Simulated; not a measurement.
# Iodine, solid I2 (Cmce) under revPBE: structure, energy and stiffness

The plan for iodine in the solid I2 (Cmce) structure: relax it, solve it on a dense k-mesh, switch on spin-orbit coupling, then scale the cell to 7 volumes from 88 to 112 % of the relaxed one and try a fit of the equation of state. The k-meshes are 5×5×2 for the relaxation; 7×7×3 for the dense run; 5×5×3 for spin-orbit coupling; 7×7×3 for the volumes. It starts from a measured cell (COD).

Computed with an electronic-structure code (DFT revPBE, plane waves (420 eV) with PAW, scalar-relativistic; PAW files made under PBE, frozen cores solved again for the functional, unless a step says otherwise).

### 1 The system as given

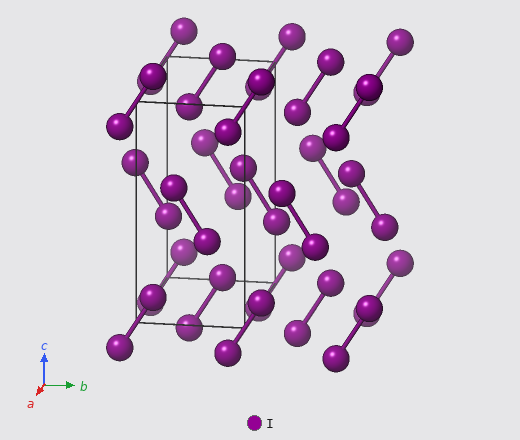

Start, viewed slightly off an axis; iodine purple. 1×2×1 conventional cells are drawn; the run uses a primitive one. Molecules are drawn whole.

Coordinates:

```cif
data_structure
_symmetry_space_group_name_H-M 'P 1'
_symmetry_Int_Tables_number 1
_cell_length_a 4.2796
_cell_length_b 4.2796
_cell_length_c 9.8014
_cell_angle_alpha 90.000
_cell_angle_beta 90.000
_cell_angle_gamma 66.477
_cell_volume 164.59
loop_
_atom_site_label
_atom_site_type_symbol
_atom_site_fract_x
_atom_site_fract_y
_atom_site_fract_z
_atom_site_occupancy
I1 I 0.84600 0.15400 0.11742 1
I2 I 0.65400 0.34600 0.61742 1
I3 I 0.15400 0.84600 0.88258 1
I4 I 0.34600 0.65400 0.38258 1
```

### 2 Relaxation of the cell

The input, input.yaml:

```yaml
crystal:
  lattice:
    - [3.57945, -2.34575, 0.0]
    - [3.57945, 2.34575, 0.0]
    - [0.0, 0.0, 9.8014]
  atoms:
    - { symbol: I, position: [0.846, 0.154, 0.11742] }
    - { symbol: I, position: [0.654, 0.346, 0.61742] }
    - { symbol: I, position: [0.154, 0.846, 0.88258] }
    - { symbol: I, position: [0.346, 0.654, 0.38258] }
hamiltonian:
  xc: revpbe
  pseudopotentials:
    kind: paw
    paw:
      I: "pseudopotentials/I.paw"
basis:
  ecutwfc: 420
  fft_grid_basis: typed
kpoints:
  mp_grid: { grid: [5, 5, 2], shift: [0, 0, 0] }
magnetization:
  spin_polarized: false
scf:
  occupations: { method: fermi_dirac, width: 0.05 }
relax:
  max_steps: 60
  f_tol: 0.01
  cell: {}
```

Log:

```text
Engine: dft, x86_64-unknown-linux-gnu
Pseudopotentials: kind: paw
Pseudopotential: I, paw, valence charge 17, recommended cutoff 420 eV (normal), <dir>
Functional definition: revPBE
  parameter kappa = 1.245
  parameter beta = 0.06672455060314922
  exchange = pbe_x(kappa = kappa, mu = beta*pi^2/3)
  correlation = pbe_c(beta = beta)
Crystal: 4 atoms, lattice volume = 164.595 Å³
Basis set: ecut = 420 eV, 3205 PW (Γ), exchange–correlation on 60×60×144 points (8 copies of the dense FFT grid, shifted against one another)
Bands: 41, of which v1, the nominal top of the filled ones, is band 34 counted from 1 (33 counted from 0)
Symmetry: 8 space group operations
Space group: Cmce (ITA 64), of the structure as read, at distance tolerance 5.5e-5 Å
k-points: 18 of 50
Non-local potential: I, projectors of the file, l = 0: 2, l = 1: 2, l = 2: 2, l = 3: 2
PAW form: soft (Blöchl's): semilocal exchange-correlation on the pseudo side does not see the compensation charge
PAW frozen core: I, regenerated for the run's functional, and the local potential with it (the file was generated under x = pbe(κ = 0.804, μ = 0.2195149727645171), c = pbe(β = 0.06672455060314922))
PAW one-centre angular grid: I, 590 points (default); XC on 64 Gauss nodes
Initial density: superposition of atomic densities (neutral atoms: chi_scale 0, normalization atom), corrected by the library's trained network
Initial wavefunctions: pseudopotential atomic-orbital guess
Functional: x = revpbe(κ = 1.245, μ = 0.2195149727645171), c = pbe(β = 0.06672455060314922)
SCF iter   1: F=—  HF=-30077.322415 eV  |F-HF|=—  |Δ(HF+E_count)|=         —  Δρ=1.89e-3  dr2=5.65e-3  ethr=1.77e-3  ⟨swp⟩=9.6  Hψ=3594  notcnv=0  defer=6
preconditioner: auto → Resta (q_TF=auto, 2.355 Å⁻¹)  ε∞=3.2  [insulator: Δε(μ)=1.181 eV  Ē_g=10.301 eV  σ=0.050 eV  W_gap=1.00  n_scr=36 (ndim 8)  ℏωp=15.3 eV  f_vac=0.036  D(μ)=0.00/eV (n_scr^D=0)  ε∞_Penn≈3.2]
SCF iter   2: F=—  HF=-30077.323617 eV  |F-HF|=—  |Δ(HF+E_count)|=   1.20e-3  Δρ=9.84e-4  dr2=1.80e-3  ethr=8.31e-6  ⟨swp⟩=2.0  Hψ=1566  notcnv=0  defer=19
SCF iter   3: F=—  HF=-30077.324548 eV  |F-HF|=—  |Δ(HF+E_count)|=   9.31e-4  Δρ=4.11e-4  dr2=3.12e-4  ethr=2.65e-6  ⟨swp⟩=2.0  Hψ=896  notcnv=0  defer=19
SCF iter   4: F=—  HF=-30077.324862 eV  |F-HF|=—  |Δ(HF+E_count)|=   3.14e-4  Δρ=1.23e-4  dr2=2.86e-5  ethr=4.59e-7  ⟨swp⟩=2.0  Hψ=968  notcnv=0  defer=19
SCF iter   5: F=—  HF=-30077.324881 eV  |F-HF|=—  |Δ(HF+E_count)|=   1.86e-5  Δρ=4.63e-5  dr2=4.83e-6  ethr=4.21e-8  ⟨swp⟩=2.0  Hψ=968  notcnv=0  defer=19
SCF iter   6: F=—  HF=-30077.324888 eV  |F-HF|=—  |Δ(HF+E_count)|=   7.59e-6  Δρ=8.60e-6  dr2=1.66e-7  ethr=7.10e-9  ⟨swp⟩=2.0  Hψ=1323  notcnv=0  defer=19
SCF iter   7: F=-30077.324889 eV  HF=-30077.324889 eV  |F-HF|=2.36e-8  |Δ(HF+E_count)|=   2.82e-7  Δρ=2.70e-6  dr2=1.27e-8  ethr=1.47e-10  ⟨swp⟩=5.0  Hψ=2460  notcnv=0
SCF 1 converged in 7 iterations: F = -30077.324889 eV  dr2 = 1.27e-8
relax step   1: F+E_penalty+E_count = -30077.32488853 eV  Δ(F+E_penalty+E_count) = +0.000e0 eV  max|allowed force component| = 4.839e-1 eV/Å  Δτ_max = 0.0000 Å  P = +2.652 GPa  Ω = 164.595 Å³  (7 SCF iters, dr2 threshold 1.00e-7 eV, accepted)
[... from here on, the SCF cycles and remarks between the steps are left out ...]
relax step   2: F+E_penalty+E_count = -30077.51614929 eV  Δ(F+E_penalty+E_count) = -1.913e-1 eV  max|allowed force component| = 4.283e-2 eV/Å  Δτ_max = 0.0390 Å  P = +0.717 GPa  Ω = 180.195 Å³  energy of the carried Pulay correction = -1.346e-3 eV  (6 SCF iters, dr2 threshold 4.00e-7 eV, accepted)
relax step   3: F+E_penalty+E_count = -30077.59862155 eV  Δ(F+E_penalty+E_count) = -8.247e-2 eV  max|allowed force component| = 4.745e-2 eV/Å  Δτ_max = 0.0204 Å  P = +0.429 GPa  Ω = 190.755 Å³  energy of the carried Pulay correction = -2.191e-3 eV  (5 SCF iters, dr2 threshold 4.00e-7 eV, accepted)
relax step   4: F+E_penalty+E_count = -30077.64606908 eV  Δ(F+E_penalty+E_count) = -4.745e-2 eV  max|allowed force component| = 4.627e-2 eV/Å  Δτ_max = 0.0163 Å  P = +0.087 GPa  Ω = 200.818 Å³  energy of the carried Pulay correction = -2.951e-3 eV  (5 SCF iters, dr2 threshold 4.00e-7 eV, accepted)
relax step   5: F+E_penalty+E_count = -30077.65389987 eV  Δ(F+E_penalty+E_count) = -7.831e-3 eV  max|allowed force component| = 1.391e-2 eV/Å  Δτ_max = 0.0219 Å  P = -0.095 GPa  Ω = 208.725 Å³  energy of the carried Pulay correction = -3.519e-3 eV  (5 SCF iters, dr2 threshold 4.00e-7 eV, accepted)
relax step   6: F+E_penalty+E_count = -30077.65670569 eV  Δ(F+E_penalty+E_count) = -2.806e-3 eV  max|allowed force component| = 4.701e-3 eV/Å  Δτ_max = 0.0037 Å  P = -0.005 GPa  Ω = 206.548 Å³  energy of the carried Pulay correction = -3.365e-3 eV  (5 SCF iters, dr2 threshold 2.96e-7 eV, accepted)
relax step   7: F+E_penalty+E_count = -30077.65693472 eV  Δ(F+E_penalty+E_count) = -2.290e-4 eV  max|allowed force component| = 1.044e-3 eV/Å  Δτ_max = 0.0056 Å  P = -0.001 GPa  Ω = 206.453 Å³  energy of the carried Pulay correction = -3.358e-3 eV  (5 SCF iters, dr2 threshold 8.58e-9 eV, accepted)
relax step   8: F+E_penalty+E_count = -30077.68956682 eV  Δ(F+E_penalty+E_count) = -3.263e-2 eV  max|allowed force component| = 1.256e-3 eV/Å  Δτ_max = 0.0000 Å  P = +0.309 GPa  Ω = 206.453 Å³  stress off target by 7.60e-1 GPa  SCF on the basis re-selected at this cell (its energy is not comparable with the rows above)  (8 SCF iters)
relax step   9: F+E_penalty+E_count = -30077.71220017 eV  Δ(F+E_penalty+E_count) = -2.263e-2 eV  max|allowed force component| = 6.886e-4 eV/Å  Δτ_max = 0.0045 Å  P = +0.268 GPa  Ω = 211.478 Å³  energy of the carried Pulay correction = -3.240e-4 eV  (5 SCF iters, dr2 threshold 4.00e-7 eV, accepted)
relax step  10: F+E_penalty+E_count = -30077.74222361 eV  Δ(F+E_penalty+E_count) = -3.002e-2 eV  max|allowed force component| = 9.041e-3 eV/Å  Δτ_max = 0.0006 Å  P = +0.160 GPa  Ω = 220.729 Å³  energy of the carried Pulay correction = -1.030e-3 eV  (5 SCF iters, dr2 threshold 4.00e-7 eV, accepted)
relax step  11: F+E_penalty+E_count = -30077.76235900 eV  Δ(F+E_penalty+E_count) = -2.014e-2 eV  max|allowed force component| = 2.184e-2 eV/Å  Δτ_max = 0.0061 Å  P = +0.180 GPa  Ω = 229.056 Å³  energy of the carried Pulay correction = -1.760e-3 eV  (5 SCF iters, dr2 threshold 4.00e-7 eV, accepted)
relax step  12: F+E_penalty+E_count = -30077.76558382 eV  Δ(F+E_penalty+E_count) = -3.225e-3 eV  max|allowed force component| = 7.404e-2 eV/Å  Δτ_max = 0.0272 Å  P = -0.220 GPa  Ω = 239.082 Å³  energy of the carried Pulay correction = -2.816e-3 eV  (6 SCF iters, dr2 threshold 2.05e-7 eV, accepted)
relax step  13: F+E_penalty+E_count = -30077.76971912 eV  Δ(F+E_penalty+E_count) = -4.135e-3 eV  max|allowed force component| = 4.484e-3 eV/Å  Δτ_max = 0.0219 Å  P = +0.002 GPa  Ω = 237.266 Å³  energy of the carried Pulay correction = -2.598e-3 eV  (5 SCF iters, dr2 threshold 4.00e-7 eV, accepted)
relax step  14: F+E_penalty+E_count = -30077.78161108 eV  Δ(F+E_penalty+E_count) = -1.189e-2 eV  max|allowed force component| = 4.559e-3 eV/Å  Δτ_max = 0.0000 Å  P = +0.100 GPa  Ω = 237.266 Å³  stress off target by 2.70e-1 GPa  SCF on the basis re-selected at this cell (its energy is not comparable with the rows above)  (11 SCF iters)
relax step  15: F+E_penalty+E_count = -30077.79106576 eV  Δ(F+E_penalty+E_count) = -9.455e-3 eV  max|allowed force component| = 4.821e-3 eV/Å  Δτ_max = 0.0007 Å  P = +0.084 GPa  Ω = 243.452 Å³  energy of the carried Pulay correction = -3.493e-4 eV  (5 SCF iters, dr2 threshold 1.83e-7 eV, accepted)
relax step  16: F+E_penalty+E_count = -30077.80028336 eV  Δ(F+E_penalty+E_count) = -9.218e-3 eV  max|allowed force component| = 1.015e-3 eV/Å  Δτ_max = 0.0007 Å  P = +0.054 GPa  Ω = 251.770 Å³  energy of the carried Pulay correction = -8.927e-4 eV  (6 SCF iters, dr2 threshold 1.16e-7 eV, accepted)
relax step  17: F+E_penalty+E_count = -30077.80565148 eV  Δ(F+E_penalty+E_count) = -5.368e-3 eV  max|allowed force component| = 2.499e-3 eV/Å  Δτ_max = 0.0005 Å  P = +0.022 GPa  Ω = 260.117 Å³  energy of the carried Pulay correction = -1.527e-3 eV  (6 SCF iters, dr2 threshold 5.68e-8 eV, accepted)
relax step  18: F+E_penalty+E_count = -30077.80574320 eV  Δ(F+E_penalty+E_count) = -9.172e-5 eV  max|allowed force component| = 1.690e-3 eV/Å  Δτ_max = 0.0002 Å  P = -0.019 GPa  Ω = 266.988 Å³  energy of the carried Pulay correction = -2.121e-3 eV  (6 SCF iters, dr2 threshold 1.17e-8 eV, accepted)
relax step  19: F+E_penalty+E_count = -30077.80633755 eV  Δ(F+E_penalty+E_count) = -5.944e-4 eV  max|allowed force component| = 6.776e-4 eV/Å  Δτ_max = 0.0001 Å  P = +0.003 GPa  Ω = 264.159 Å³  energy of the carried Pulay correction = -1.868e-3 eV  (7 SCF iters, accepted)
relax step  20: F+E_penalty+E_count = -30077.80631283 eV  Δ(F+E_penalty+E_count) = +2.473e-5 eV  max|allowed force component| = 2.112e-4 eV/Å  Δτ_max = 0.0001 Å  P = +0.001 GPa  Ω = 264.567 Å³  energy of the carried Pulay correction = -1.904e-3 eV  (6 SCF iters, accepted)
relax step  21: F+E_penalty+E_count = -30077.81053497 eV  Δ(F+E_penalty+E_count) = -4.222e-3 eV  max|allowed force component| = 1.625e-4 eV/Å  Δτ_max = 0.0000 Å  P = +0.027 GPa  Ω = 264.567 Å³  stress off target by 8.46e-2 GPa  SCF on the basis re-selected at this cell (its energy is not comparable with the rows above)  (10 SCF iters)
relax step  22: F+E_penalty+E_count = -30077.81271790 eV  Δ(F+E_penalty+E_count) = -2.183e-3 eV  max|allowed force component| = 1.420e-3 eV/Å  Δτ_max = 0.0002 Å  P = +0.025 GPa  Ω = 269.679 Å³  energy of the carried Pulay correction = -2.596e-4 eV  (6 SCF iters, dr2 threshold 1.79e-8 eV, accepted)
relax step  23: F+E_penalty+E_count = -30077.81511809 eV  Δ(F+E_penalty+E_count) = -2.400e-3 eV  max|allowed force component| = 6.903e-4 eV/Å  Δτ_max = 0.0008 Å  P = +0.013 GPa  Ω = 278.162 Å³  energy of the carried Pulay correction = -7.405e-4 eV  (6 SCF iters, dr2 threshold 1.11e-8 eV, accepted)
relax step  24: F+E_penalty+E_count = -30077.81600512 eV  Δ(F+E_penalty+E_count) = -8.870e-4 eV  max|allowed force component| = 4.280e-4 eV/Å  Δτ_max = 0.0004 Å  P = +0.004 GPa  Ω = 286.590 Å³  energy of the carried Pulay correction = -1.281e-3 eV  (8 SCF iters, accepted)
relax step  25: F+E_penalty+E_count = -30077.81735624 eV  Δ(F+E_penalty+E_count) = -1.351e-3 eV  max|allowed force component| = 4.146e-4 eV/Å  Δτ_max = 0.0000 Å  P = +0.006 GPa  Ω = 286.590 Å³  stress off target by 2.28e-2 GPa  SCF on the basis re-selected at this cell (its energy is not comparable with the rows above)  (10 SCF iters)
basis re-selected at this cell: Δ(F+E_penalty+E_count) = -1.351e-3 eV, ΔP = +0.002 GPa vs the last step (what re-selecting the basis moved, of the pressure what is left beyond the Pulay correction that the steps carried, after the strain that the cell walked since its last selection, with what the two solves' SCF thresholds leave and, on support functions, any second-order correction that the steps lacked; it is no measure of the basis error at this ecutwfc). The dense FFT grid was sized anew with the basis: this SCF ran on 45×45×72 points, the steps before it on 40×40×72, so part of this shift can come from that change (see relax.cell in the input reference). This SCF's stress stands 2.28e-2 GPa from its target on what of the cell is left free (relax.cell.stress_tol is 5.00e-2 GPa) and its largest allowed force component is 4.15e-4 eV/Å (relax.f_tol is 1.00e-2 eV/Å): within both
SCF converged after 10 iterations
Free energy (F): -30077.817356 eV
Harris-Foulkes:  -30077.817356 eV  (|F-HF|=1.46e-11)
Internal energy: -30077.817354 eV  (E = F + TS)
E sigma→0 (E₀):  -30077.817355 eV
Entropy (-TS):   -0.000002 eV (-0.001 meV/atom)
Fermi energy:    0.944855 eV
--- Per-component energies (eV) ---
  E_band       = -1882.780726
  E_kinetic    = 750.796795
  E_local      = -11310.505207  (includes V_loc(G=0)·N_el)
  E_nonlocal   = -370.003718
  E_hartree    = 5605.473489
  E_xc         = -510.594942
  E_vxc        = -510.295468  (∫ρ·V_xc dr)
  E_paw        = -19284.458995  (= ΣΔE_a)
  E_vpaw       = -1653.720406  (= ΣTr[D̂ρ^β])
  E_aug_tail   = -0.000081  (compensation charges beyond the density's cutoff)
  E_ewald      = -4958.349687
  E_core_change = -0.175007  (= ΣΔE_core)
  E_smearing   = -0.000002  (= −TS)
  E_closure    = -0.000000  (closes the sum)
  Σ components = -30077.817356   (vs F -30077.817356, Δ=0.00e0)
--- Forces (eV/Å), atoms counted from 1 ---
  atom   1  I      0.00000000     0.00041458    -0.00035566
  atom   2  I      0.00000000    -0.00041458    -0.00035566
  atom   3  I     -0.00000000    -0.00041458     0.00035566
  atom   4  I     -0.00000000     0.00041458     0.00035566
  max |Σ_I F_I| component: 1.08e-19 eV/Å
--- Stress (GPa, compression-positive) ---
        0.022776       0.000000      -0.000000
        0.000000      -0.002756       0.000000
       -0.000000       0.000000      -0.000951
  P = ⅓ Tr σ = 0.0064 GPa (0.064 kbar)
--- Relaxed structure (21 steps of the walk, 21 accepted, 4 SCFs on fresh bases) ---
  F+E_penalty+E_count = -30077.81735624 eV   max|allowed force component| = 4.146e-4 eV/Å   (the final SCF, on the basis selected at the relaxed cell)
  cell:  # Å, volume = 286.5900 Å³
    - [5.868800541440975, -2.46278425028463, -2.4267955989049106e-33]
    - [5.868800541440975, 2.46278425028463, -1.581826750728321e-33]
    - [-5.488288856904713e-33, 1.7652941849127197e-33, 9.914147005184374]
  atoms:
    - { symbol: I, position: [0.8548232226980801, 0.1451767773019199, 0.12097706847736316] }
    - { symbol: I, position: [0.64517677730192, 0.3548232226980802, 0.6209770684773633] }
    - { symbol: I, position: [0.1451767773019199, 0.8548232226980801, 0.8790229315226369] }
    - { symbol: I, position: [0.3548232226980802, 0.64517677730192, 0.37902293152263694] }
```

Wall time 4.6 min (1 thread of an x86-64 CPU, shared host); peak memory 0.77 GiB.

Relaxation path:

| step | energy change (meV/atom) | largest force (eV/Å) | pressure (GPa) | volume (Å³/atom) |
| --- | --- | --- | --- | --- |
| 1 | 0.00 | 0.4839 | 2.65 | 41.149 |
| 2 | -47.82 | 0.0428 | 0.72 | 45.049 |
| 3 | -68.43 | 0.0474 | 0.43 | 47.689 |
| 4 | -80.30 | 0.0463 | 0.09 | 50.205 |
| 5 | -82.25 | 0.0139 | -0.10 | 52.181 |
| 6 | -82.95 | 0.0047 | -0.01 | 51.637 |
| 7 | -83.01 | 0.0010 | 0.00 | 51.613 |
| 8 | -91.17 | 0.0013 | 0.31 | 51.613 |
| 9 | -96.83 | 0.0007 | 0.27 | 52.870 |
| 10 | -104.33 | 0.0090 | 0.16 | 55.182 |
| 11 | -109.37 | 0.0218 | 0.18 | 57.264 |
| 12 | -110.17 | 0.0740 | -0.22 | 59.770 |
| 13 | -111.21 | 0.0045 | 0.00 | 59.317 |
| 14 | -114.18 | 0.0046 | 0.10 | 59.317 |
| 15 | -116.54 | 0.0048 | 0.08 | 60.863 |
| 16 | -118.85 | 0.0010 | 0.05 | 62.942 |
| 17 | -120.19 | 0.0025 | 0.02 | 65.029 |
| 18 | -120.21 | 0.0017 | -0.02 | 66.747 |
| 19 | -120.36 | 0.0007 | 0.00 | 66.040 |
| 20 | -120.36 | 0.0002 | 0.00 | 66.142 |
| 21 | -121.41 | 0.0002 | 0.03 | 66.142 |
| 22 | -121.96 | 0.0014 | 0.03 | 67.420 |
| 23 | -122.56 | 0.0007 | 0.01 | 69.540 |
| 24 | -122.78 | 0.0004 | 0.00 | 71.648 |
| 25 | -123.12 | 0.0004 | 0.01 | 71.648 |

Steps that repeat a cell are solved on a basis chosen anew, so their changes of energy are no gain of the relaxation.

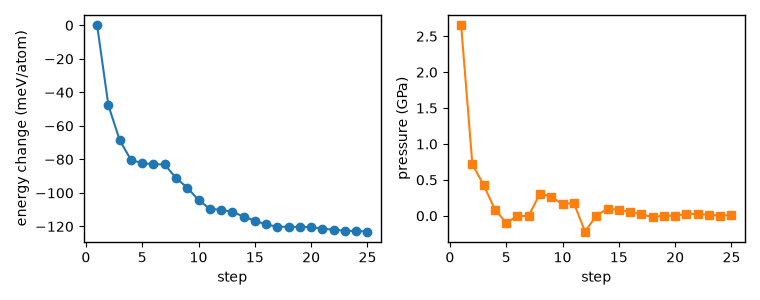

Energy and pressure over the accepted steps.

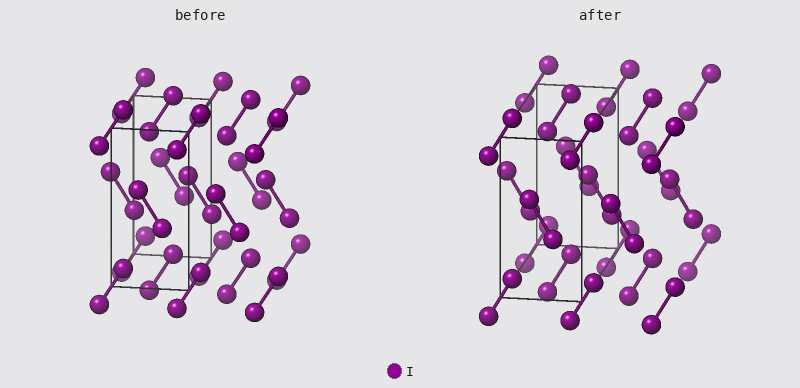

Start and end of the relaxation side by side. The cells drawn are those of the first picture.

Changes in the cell that was computed:

|  | before | after | change |
| --- | --- | --- | --- |
| a (Å) | 4.280 | 6.365 | +48.7 % |
| b (Å) | 4.280 | 6.365 | +48.7 % |
| c (Å) | 9.801 | 9.914 | +1.2 % |
| γ (°) | 66.48 | 45.53 | -31.5 % |
| volume (Å³/atom) | 41.149 | 71.648 | +74.1 % |
| shortest distance (Å) | 2.718 | 2.793 | +2.8 % |
| space group (spins left aside) | Cmce | Cmce | same |

Without a dispersion term the weakly bound parts drift apart on a nearly flat energy curve, so this spacing is not a real equilibrium.

### 3 The energy on a finer k-mesh

The input, input.yaml:

```yaml
crystal:
  lattice:
    - [5.8688005414, -2.4627842503, 0.0]
    - [5.8688005414, 2.4627842503, 0.0]
    - [0.0, 0.0, 9.9141470052]
  atoms:
    - { symbol: I, position: [0.8548232227, 0.1451767773, 0.1209770685] }
    - { symbol: I, position: [0.6451767773, 0.3548232227, 0.6209770685] }
    - { symbol: I, position: [0.1451767773, 0.8548232227, 0.8790229315] }
    - { symbol: I, position: [0.3548232227, 0.6451767773, 0.3790229315] }
hamiltonian:
  xc: revpbe
  pseudopotentials:
    kind: paw
    paw:
      I: "pseudopotentials/I.paw"
basis:
  ecutwfc: 420
  fft_grid_basis: typed
kpoints:
  mp_grid: { grid: [7, 7, 3], shift: [0, 0, 0] }
magnetization:
  spin_polarized: false
scf:
  occupations: { method: fermi_dirac, width: 0.05 }
```

Log (excerpt; [...] marks lines left out):

```text
[...]
Pseudopotentials: kind: paw
Pseudopotential: I, paw, valence charge 17, recommended cutoff 420 eV (normal), <dir>
Functional definition: revPBE
[...]
Crystal: 4 atoms, lattice volume = 286.590 Å³
Basis set: ecut = 420 eV, 5627 PW (Γ)
Bands: 39, of which v1, the nominal top of the filled ones, is band 34 counted from 1 (33 counted from 0)
Symmetry: 8 space group operations
Space group: Cmce (ITA 64), of the structure as read, at distance tolerance 6.6e-5 Å
k-points: 32 of 147
[...]
SCF iter   1: F=—  HF=-30077.820320 eV  |F-HF|=—  |Δ(HF+E_count)|=         —  Δρ=1.14e-3  dr2=2.33e-3  ethr=1.77e-3  ⟨swp⟩=10.5  Hψ=6144  notcnv=0
[...]
SCF iter   7: F=-30077.821068 eV  HF=-30077.821068 eV  |F-HF|=1.26e-8  |Δ(HF+E_count)|=   1.13e-7  Δρ=1.74e-6  dr2=9.94e-9  ethr=1.47e-10  ⟨swp⟩=3.0  Hψ=2912  notcnv=0
[...]
SCF converged after 7 iterations
Free energy (F): -30077.821068 eV
[...]
E sigma→0 (E₀):  -30077.821067 eV
Entropy (-TS):   -0.000002 eV (-0.001 meV/atom)
Fermi energy:    0.936261 eV
[...]
```

Run time: 17 s. Hardware: 1 thread of an x86-64 CPU, shared host; peak memory 0.78 GiB.

[end of part 1 of 2]
